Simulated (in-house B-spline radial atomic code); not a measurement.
**Pu⁸⁰⁺: binding energies from hole states**

How much more does a second hole in Pu⁸⁰⁺ cost because of the first?

Method: Dirac-Hartree-Fock, average of configuration, Fermi nucleus, basis-set limit. Code: in-house B-spline radial atomic code version 1.

### Step 1. What is computed

* element: plutonium (Z = 94)
* charge: +80
* electrons: 14
* configuration: [Ne] 3s2 3p2
* Hamiltonian: Dirac-Coulomb
* nucleus: Fermi, rms radius 5.895 fm

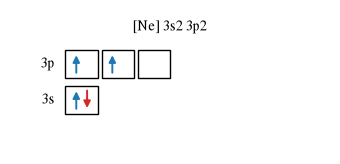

The shells outside the core, filled by Hund's rule for the drawing.

The boxes draw the filling by Hund's rule, which heavy ions in jj coupling don't follow; these runs average over all states of the configuration.

The run's settings:

```ini
Z = 94
electrons = 14.0
configuration = [Ne] 3s2 3p2
hamiltonian = dirac
method = hf
spin_polarised = False
nucleus = fermi
rms_radius = 5.8948
mass_number = 244
atomic_mass = 244.064204401
speed_of_light = 137.035999084
```

This reference run was done before. Its total energy is -20887.528002 hartree, and its levels are (the highest eight at most):

| orbital | occupation | energy (eV) | <r> (bohr) |
| --- | --- | --- | --- |
| 1s1/2 | 2 | -130515.4 | 0.01322 |
| 2s1/2 | 2 | -30735.2 | 0.05404 |
| 2p1/2 | 2 | -29979.4 | 0.04367 |
| 2p3/2 | 4 | -25609.6 | 0.05377 |
| 3s1/2 | 2 | -12358.6 | 0.1332 |
| 3p1/2 | 0.666667 | -12108.4 | 0.1239 |
| 3p3/2 | 1.33333 | -10924.0 | 0.1389 |

Single holes known from earlier runs (ΔSCF): 1s 130480.3 eV, 2s 30729.0 eV, 2p1/2 29969.9 eV, 2p3/2 25603.5 eV, 3s 12358.0 eV, 3p 11318.2 eV.

### Step 2. The 3s and 3p holes

The settings differ from step 1 so:

```diff
@@ -1,4 +1,4 @@
 Z = 94
-electrons = 14.0
-configuration = [Ne] 3s2 3p2
+electrons = 12.0
+configuration = 1s2 2s2 2p6 3s1 3p1
 hamiltonian = dirac
```

Main fields of the result record, rounded:

```text
{
  "status": "converged",
  "iterations": 7,
  "energy [hartree]": {"total": -20011.4421695, "kinetic": 26257.7035651, "nuclear": -47387.5286934, "coulomb": 1311.20088671, "exact_exchange": -192.817927979},
  "breit [hartree]": {"gaunt": 33.34533, "retardation": -2.858102, "frequency_dependence": -0.9074448},
  "qed [hartree]": {"self_energy": 35.77114, "uehling": -9.334734, "wichmann_kroll": 0.5091677},
  "total_with_corrections [hartree]": -19954.8849591,
  "orbitals [hartree, bohr; first row names the columns]": [
    ["name", "occ", "eps", "<r>"],
    ["1s1/2", 2.0, -4816.7302, 0.013215],
    ["2s1/2", 2.0, -1146.3377, 0.053992],
    ["2p1/2", 2.0, -1119.4314, 0.043589],
    ["2p3/2", 4.0, -958.17747, 0.05366],
    ["3s1/2", 1.0, -466.92025, 0.13232],
    ["3p1/2", 0.33333, -457.90428, 0.123],
    ["3p3/2", 0.66667, -413.69345, 0.13789]
  ],
  "sum_r [bohr^k]": {"-1": 504.2958, "1": 0.7014742, "2": 0.06708019},
  "energy_minus_base [hartree]": 876.085833,
  "energy_minus_base_with_corrections [hartree]": 874.326672
}
```

Run time: 0.2 s. Hardware: 1 thread, shared host.

energy_minus_base is the energy less that of the reference run.

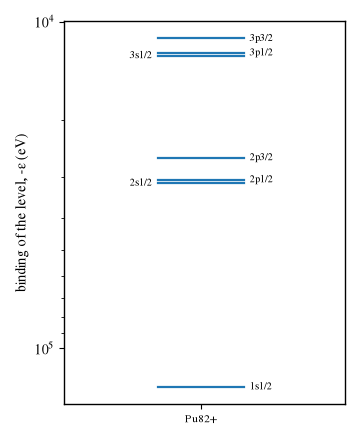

Orbital energies of this run on a logarithmic scale.

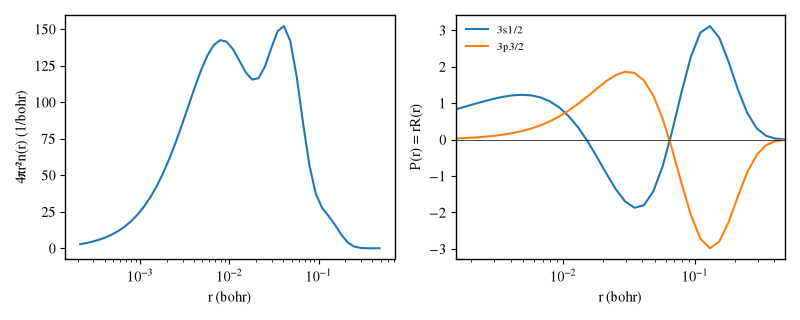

Radial density (left) and the radial functions of 3s1/2, 3p3/2 (right).

Clear maxima of the radial density (full grid of the record): 0.0079, 0.041 bohr.

### Step 3. The 2s and 2p3/2 holes

In configurations, a minus sign after the shell means j = l − 1/2 and a plus sign j = l + 1/2; the count of electrons follows.

The settings differ from step 2 so:

```diff
@@ -2,3 +2,3 @@
 electrons = 12.0
-configuration = 1s2 2s2 2p6 3s1 3p1
+configuration = 1s2 2s1 2p-2 2p+3 3s2 3p2
 hamiltonian = dirac
```

Results of the run:

```text
{
  "status": "converged",
  "iterations": 7,
  "energy [hartree]": {"total": -18802.5858236, "kinetic": 24728.2277176, "nuclear": -44496.5988916, "coulomb": 1120.10642397, "exact_exchange": -154.321073669},
  "breit [hartree]": {"gaunt": 29.90909, "retardation": -2.492272, "frequency_dependence": -0.7355508},
  "qed [hartree]": {"self_energy": 33.89993, "uehling": -8.905836, "wichmann_kroll": 0.4868352},
  "total_with_corrections [hartree]": -18750.3936036,
  "orbitals [hartree, bohr; first row names the columns]": [
    ["name", "occ", "eps", "<r>"],
    ["1s1/2", 2.0, -4840.3176, 0.013212],
    ["2s1/2", 1.0, -1160.7482, 0.053804],
    ["2p1/2", 2.0, -1135.5668, 0.043281],
    ["2p3/2", 3.0, -971.98842, 0.053242],
    ["3s1/2", 2.0, -470.98924, 0.13133],
    ["3p1/2", 0.66667, -463.43875, 0.12183],
    ["3p3/2", 1.3333, -418.03541, 0.13672]
  ],
  "sum_r [bohr^k]": {"-1": 473.5327, "1": 0.8526945, "2": 0.09927348},
  "energy_minus_base [hartree]": 2084.94218,
  "energy_minus_base_with_corrections [hartree]": 2078.81803
}
```

Wall time 0.17 s (1 thread, shared host).

### Step 4. The 2s and 3p holes

The settings differ from step 3 so:

```diff
@@ -2,3 +2,3 @@
 electrons = 12.0
-configuration = 1s2 2s1 2p-2 2p+3 3s2 3p2
+configuration = 1s2 2s1 2p6 3s2 3p1
 hamiltonian = dirac
```

Results of the run:

```text
{
  "status": "converged",
  "iterations": 7,
  "energy [hartree]": {"total": -19333.7153384, "kinetic": 25226.1078849, "nuclear": -45601.2214572, "coulomb": 1214.15030992, "exact_exchange": -172.752075969},
  "breit [hartree]": {"gaunt": 31.56879, "retardation": -2.734154, "frequency_dependence": -0.9319345},
  "qed [hartree]": {"self_energy": 34.06346, "uehling": -8.887402, "wichmann_kroll": 0.4858937},
  "total_with_corrections [hartree]": -19280.1203905,
  "orbitals [hartree, bohr; first row names the columns]": [
    ["name", "occ", "eps", "<r>"],
    ["1s1/2", 2.0, -4828.9275, 0.013215],
    ["2s1/2", 1.0, -1154.5642, 0.053931],
    ["2p1/2", 2.0, -1127.0332, 0.043431],
    ["2p3/2", 4.0, -964.4627, 0.053471],
    ["3s1/2", 2.0, -468.46026, 0.13184],
    ["3p1/2", 0.33333, -460.84754, 0.12242],
    ["3p3/2", 0.66667, -416.16663, 0.13723]
  ],
  "sum_r [bohr^k]": {"-1": 485.2837, "1": 0.777075, "2": 0.08310225},
  "energy_minus_base [hartree]": 1553.81266,
  "energy_minus_base_with_corrections [hartree]": 1549.09124
}
```

Run time: 0.15 s. Hardware: 1 thread, shared host.

### Step 5. The 2p3/2 and 2p1/2 holes

The settings differ from step 4 so:

```diff
@@ -2,3 +2,3 @@
 electrons = 12.0
-configuration = 1s2 2s1 2p6 3s2 3p1
+configuration = 1s2 2s2 2p-1 2p+3 3s2 3p2
 hamiltonian = dirac
```

Results of the run:

```text
{
  "status": "converged",
  "iterations": 7,
  "energy [hartree]": {"total": -18827.8736191, "kinetic": 24771.7101145, "nuclear": -44540.3865433, "coulomb": 1095.56570399, "exact_exchange": -154.762894313},
  "breit [hartree]": {"gaunt": 28.18764, "retardation": -2.347171, "frequency_dependence": -0.727631},
  "qed [hartree]": {"self_energy": 36.00121, "uehling": -9.439381, "wichmann_kroll": 0.513032},
  "total_with_corrections [hartree]": -18775.6531407,
  "orbitals [hartree, bohr; first row names the columns]": [
    ["name", "occ", "eps", "<r>"],
    ["1s1/2", 2.0, -4845.9455, 0.013201],
    ["2s1/2", 2.0, -1160.7497, 0.05364],
    ["2p1/2", 1.0, -1139.6855, 0.043048],
    ["2p3/2", 3.0, -974.62692, 0.053155],
    ["3s1/2", 2.0, -471.60524, 0.13128],
    ["3p1/2", 0.66667, -463.45559, 0.12202],
    ["3p3/2", 1.3333, -418.44992, 0.13659]
  ],
  "sum_r [bohr^k]": {"-1": 474.0099, "1": 0.8622175, "2": 0.1001774},
  "energy_minus_base [hartree]": 2059.65438,
  "energy_minus_base_with_corrections [hartree]": 2053.55849
}
```

Wall time 0.18 s (1 thread, shared host).

### Step 6. The 1s and 1s holes

The settings differ from step 5 so:

```diff
@@ -2,3 +2,3 @@
 electrons = 12.0
-configuration = 1s2 2s2 2p-1 2p+3 3s2 3p2
+configuration = 2s2 2p6 3s2 3p2
 hamiltonian = dirac
```

Results of the run:

```text
{
  "status": "converged",
  "iterations": 7,
  "energy [hartree]": {"total": -11226.9100476, "kinetic": 14262.9780719, "nuclear": -26290.4211359, "coulomb": 920.875207798, "exact_exchange": -120.342191368},
  "breit [hartree]": {"gaunt": 6.372852, "retardation": -0.1998085, "frequency_dependence": -0.003392955},
  "qed [hartree]": {"self_energy": 8.787795, "uehling": -1.958324, "wichmann_kroll": 0.1060228},
  "total_with_corrections [hartree]": -11213.7806947,
  "orbitals [hartree, bohr; first row names the columns]": [
    ["name", "occ", "eps", "<r>"],
    ["2s1/2", 2.0, -1174.3653, 0.053118],
    ["2p1/2", 2.0, -1158.0691, 0.04248],
    ["2p3/2", 4.0, -984.76085, 0.052637],
    ["3s1/2", 2.0, -474.5252, 0.13049],
    ["3p1/2", 0.66667, -468.09252, 0.12057],
    ["3p3/2", 1.3333, -421.01452, 0.1357]
  ],
  "sum_r [bohr^k]": {"-1": 279.7224, "1": 0.9240293, "2": 0.103881},
  "energy_minus_base [hartree]": 9660.61795,
  "energy_minus_base_with_corrections [hartree]": 9615.43094
}
```

It took 0.15 s on 1 thread, shared host.

### Step 7. What the holes cost

| two holes | ΔSCF (eV) | less the two single holes (eV) |
| --- | --- | --- |
| 3s and 3p | 23839.5 | 163.31 |
| 2s and 2p3/2 | 56734.2 | 401.63 |
| 2s and 3p | 42281.4 | 234.12 |
| 2p3/2 and 2p1/2 | 56046.1 | 472.62 |
| 1s and 1s | 262878.8 | 1918.29 |

What this shows: Two holes cost more than the sum of each, because the second electron leaves a more charged ion. The excess runs from 163.3 eV (3s and 3p) to 1918.3 eV (1s and 1s); it tends to be largest where both holes are compact. Two partly filled shells share a symmetry and can mix in the average, which may lower the energy, in these hole states: 2s and 2p3/2; 2p3/2 and 2p1/2; 2p1/2; 2p3/2. Values are for the free ion, measured from the vacuum level.
